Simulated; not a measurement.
**Energy of TaN along an even scaling of the cell**

System: TaN (2 atoms in the cell).
Method: DFT PBEsol, scalar-relativistic, plane waves, PAW, spin-polarised.

The 6 runs differ only in the geometry, by an even scaling of the cell at fixed fractional positions. The structure derives from an entry of the Crystallography Open Database.

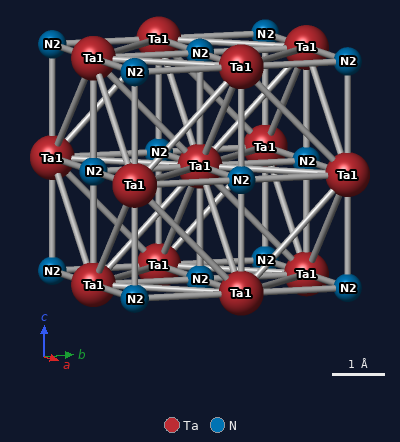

Figure 1. The structure of run 4 (ball-and-stick view of the cell 4 times as large as that of the calculation, set on its symmetry axes, seen slightly off an axis; atoms are numbered from 1 in the order of the input). An atom can appear more than once, as a periodic image.

### Input of run 4
```yaml
crystal:
  lattice:
    - [0.0, 2.1997367557, 2.1997367557]
    - [2.1997367557, 0.0, 2.1997367557]
    - [2.1997367557, 2.1997367557, 0.0]
  atoms:
    - { symbol: Ta, position: [0.5, 0.5, 0.5], spin: 0.05 }
    - { symbol: "N", position: [0.0, 0.0, 0.0] }
basis:
  ecutwfc: 420
  ecutrho_ratio: 4
kpoints:
  mp_grid: { grid: [10, 10, 10] }
hamiltonian:
  xc: pbesol
scf:
  occupations: { method: gaussian, width: 0.05 }
output:
  forces: true
  stress: true
  eigenvalues: true
  populations: true
magnetization:
  spin_polarized: true
```

Command:
```bash
dft run input.yaml --threads 4 --pin off --max-ram 8192MiB --backend cpu --events-out ev --progress --plain --runs-dir out
```

Lattice vectors (Å) and fractional positions of run 4:
```
   0.000000    2.199737    2.199737
   2.199737    0.000000    2.199737
   2.199737    2.199737    0.000000
Ta  0.500000  0.500000  0.500000
N   0.000000  0.000000  0.000000
```

Run 5 differs from it as follows:
```diff
-    - [0.0, 2.1997367557, 2.1997367557]
-    - [2.1997367557, 0.0, 2.1997367557]
-    - [2.1997367557, 2.1997367557, 0.0]
+    - [0.0, 2.2020622103, 2.2020622103]
+    - [2.2020622103, 0.0, 2.2020622103]
+    - [2.2020622103, 2.2020622103, 0.0]
```

### Results, with one run withheld

| run | volume per atom (Å³) | free energy per atom, from the lowest run given (meV) | pressure (GPa) |
| --- | --- | --- | --- |
| 1 | 10.050 | 20.16 | 15.96 |
| 2 | 10.259 | 4.88 | 7.55 |
| 3 | 10.469 | 0.00 | 0.00 |
| 4 | 10.644 | 3.18 | −5.73 |
| 5 | 10.678 | ? | ? |
| 6 | 10.887 | 17.39 | −12.85 |

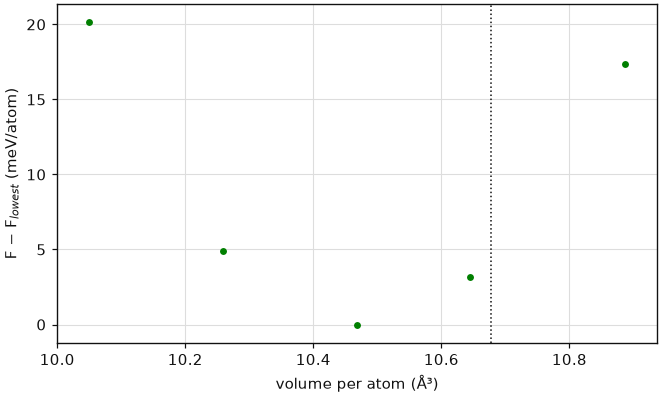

Figure 2. Free energy per atom of the runs given; the dotted line marks run 5.

Estimate the energy of run 5 from the others.

A cubic polynomial in V^(−2/3) (the Birch–Murnaghan form), fitted to the 5 runs given, misses them by under 0.01 meV per atom. With x = V^(−2/3) − 0.20915 Å⁻², it reads F = 0.023428 + 227.32 x + 6.0312e+05 x² + 5.8267e+05 x³ (meV per atom). At run 5 it gives 4.51 meV per atom, and the run itself gives 4.50. The slope of the fit gives a pressure −dF/dV of −6.78 GPa there, and the run prints −6.77 GPa. The fit has its minimum at 10.469 Å³ per atom, where V d²F/dV² gives 358 GPa: the bulk modulus at this level, since symmetry fixes the shape and the positions.

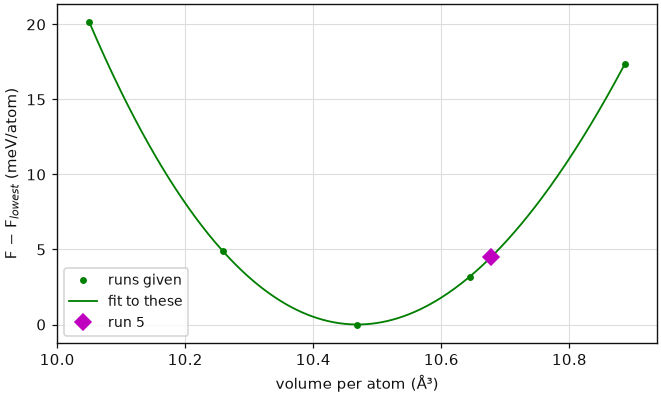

Figure 3. The fit and the withheld run.

### Output, shortened to warnings, some set-up lines, iterations and results (run 5)
```
WARN: the starting moments were not kept: the SCF closed with an absolute magnetisation of 8.4e-7 μB, where they sum to 0.05 μB in size (1 site). That is at most 0.1 of that sum. Measured as dr2_m measures the in/out step, that magnetisation stands 2.6e-13 eV from none, at or under the dr2_threshold of 1.0e-7 eV: it is no larger than a step whose dr2_m would equal this threshold. The system may …
Basis set: ecut = 420 eV, 411 PW (Γ), exchange–correlation on 48×48×48 points (8 copies of the dense FFT grid, shifted against one another)
Symmetry: 48 space group operations
k-points: 47 of 1000
Initial density: superposition of atomic densities (chi_scale 0.1, normalization cell, long waves kept (reshape's long-wave potential 0.00 eV rms))
[...]
SCF iter   1: F=—  HF=-10187.197403 eV  |F-HF|=—  |Δ(HF+E_count)|=         —  Δρ=2.55e-2 (↑2.55e-2 ↓2.47e-2)  dr2=5.45e-1  dr2_m=3.32e-4  M=0.006 μB ∫|m|=0.006 μB  β_m=0.30  …
SCF iter   2: F=—  HF=-10187.000185 eV  |F-HF|=—  |Δ(HF+E_count)|=   1.97e-1  Δρ=1.49e-2 (↑1.49e-2 ↓1.47e-2)  dr2=6.17e-2  dr2_m=1.73e-4  M=0.004 μB ∫|m|=0.005 μB  β_m=0.35  …
SCF iter   3: F=—  HF=-10187.027601 eV  |F-HF|=—  |Δ(HF+E_count)|=   2.74e-2  Δρ=8.62e-3 (↑8.62e-3 ↓8.57e-3)  dr2=2.01e-2  dr2_m=6.95e-5  M=0.003 μB ∫|m|=0.003 μB  β_m=0.56  …
SCF iter   4: F=—  HF=-10187.062378 eV  |F-HF|=—  |Δ(HF+E_count)|=   3.48e-2  Δρ=8.28e-4 (↑7.26e-4 ↓8.28e-4)  dr2=5.20e-4  dr2_m=1.58e-6  M=0.001 μB ∫|m|=0.001 μB  β_m=0.64  …
SCF iter   5: F=—  HF=-10187.063136 eV  |F-HF|=—  |Δ(HF+E_count)|=   7.57e-4  Δρ=1.47e-4 (↑1.40e-4 ↓1.47e-4)  dr2=6.61e-6  dr2_m=1.80e-7  M=0.000 μB ∫|m|=0.000 μB  β_m=0.76  …
SCF iter   6: F=—  HF=-10187.063179 eV  |F-HF|=—  |Δ(HF+E_count)|=   4.27e-5  Δρ=2.59e-5 (↑1.87e-5 ↓2.59e-5)  dr2=4.65e-7  dr2_m=5.89e-9  M=0.000 μB ∫|m|=0.000 μB  β_m=0.81  …
SCF iter   7: F=—  HF=-10187.063179 eV  |F-HF|=—  |Δ(HF+E_count)|=   5.32e-8  Δρ=2.91e-6 (↑2.91e-6 ↓2.41e-6)  dr2=5.10e-10  dr2_m=8.69e-10  M=0.000 μB ∫|m|=0.000 μB  β_m=0.91 …
SCF iter   8: F=—  HF=-10187.063179 eV  |F-HF|=—  |Δ(HF+E_count)|=   1.80e-9  Δρ=6.51e-7 (↑6.51e-7 ↓5.11e-7)  dr2=5.11e-11  dr2_m=4.53e-11  M=0.000 μB ∫|m|=0.000 μB  β_m=0.95 …
SCF iter   9: F=-10187.063179 eV  HF=-10187.063179 eV  |F-HF|=1.27e-11  |Δ(HF+E_count)|=  5.46e-12  Δρ=2.06e-7 (↑2.06e-7 ↓7.37e-8)  dr2=1.65e-11  dr2_m=1.40e-12  M=0.000 μB …
SCF 1 converged in 9 iterations: F = -10187.063179 eV  dr2 = 1.65e-11
WARN: the starting moments were not kept: the SCF closed with an absolute magnetisation of 8.4e-7 μB, where they sum to 0.05 μB in size (1 site). That is at most 0.1 of that sum. Measured as dr2_m measures the in/out step, that magnetisation stands 2.6e-13 eV from none, at or under the …
SCF converged after 9 iterations
Magnetization: 0.0000 μB (9.0000 up, 9.0000 down)
Absolute magnetization: 0.0000 μB (∫|ρ↑−ρ↓|, with the PAW one-centre terms)
Spin contamination: 0.0000 ħ² per cell (⟨S²⟩ above its minimum at these occupations)
Per-site moments (μB) at R_I (Å): [(1.4662133465282848e-7, 0.9083506617487499), (-3.8082754139133846e-7, 0.9083506617487499)]
Free energy (F): -10187.063179 eV
Harris-Foulkes:  -10187.063179 eV  (|F-HF|=1.27e-11)
Internal energy: -10187.061991 eV  (E = F + TS)
E sigma→0 (E₀):  -10187.062585 eV
Entropy (-TS):   -0.001188 eV (-0.594 meV/atom)
Fermi energy:    21.470778 eV
--- Per-component energies (eV) ---
  E_band       = -48.388754
  E_kinetic    = 500.061330
  E_local      = -587.588836  (includes V_loc(G=0)·N_el)
  E_nonlocal   = 62.643261
  E_hartree    = 196.565940
  E_xc         = -277.958210
  E_vxc        = -281.773132  (∫ρ·V_xc dr)
  E_paw        = -8395.347795  (= ΣΔE_a)
  E_vpaw       = -134.863420  (= ΣTr[D̂ρ^β])
[...]
```

The program warns: some starting moments were not kept. Spin–orbit coupling is left out, which matters for Ta.

Timing: 6 timed runs behind this (PBEsol single point; inputs of 2 atoms) took 0.81 to 0.87 s of wall time each (median 0.83 s), on 4 threads of Arm Neoverse V2. The hosts were shared with other jobs. The program was a development build.
